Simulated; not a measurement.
# Dielectric function of TlBr

TlBr (space group Pm3̄m, No. 221); a = 3.980 Å. The response was computed with PBEsol, for independent particles, on a mesh of 6 × 6 × 6 k-points, with Gaussian lines of 0.17 eV full width.

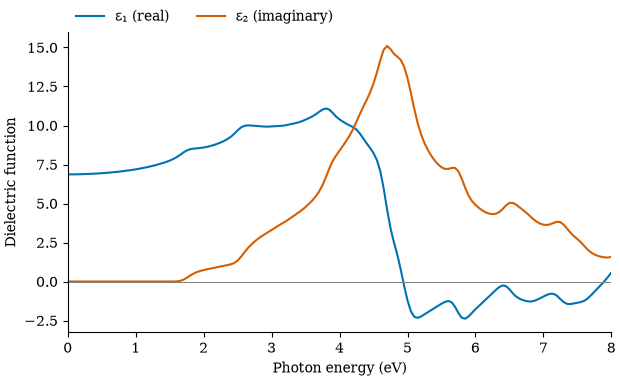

The curve of ε₁ starts from ε∞ = 6.87, which gives a refractive index of 2.62 for light well below the gap. ε₂ is largest at 4.7 eV, where it reaches 15.1. ε₁ is negative from 4.9 to 7.9 eV; at normal incidence a surface reflects 22 to 49 % of that light. The smallest vertical gap on the mesh is 1.73 eV.

Weak waves in the curves can still stem from the k-mesh. Excitons are missing, so measured absorption is stronger near its onset. Local fields are left out too. Two errors of the gap work against each other: PBEsol as a rule makes it too small, and leaving out spin–orbit coupling, which is sizeable for Tl, as a rule makes it too large.

The run (SCF and optical response, PBEsol, TlBr, 2 atoms, k-mesh 6×6×6, cutoff 420 eV, dense mesh 6×6×6) took 4.5 s on 4 threads of Intel Xeon at 2.70GHz, shared host.
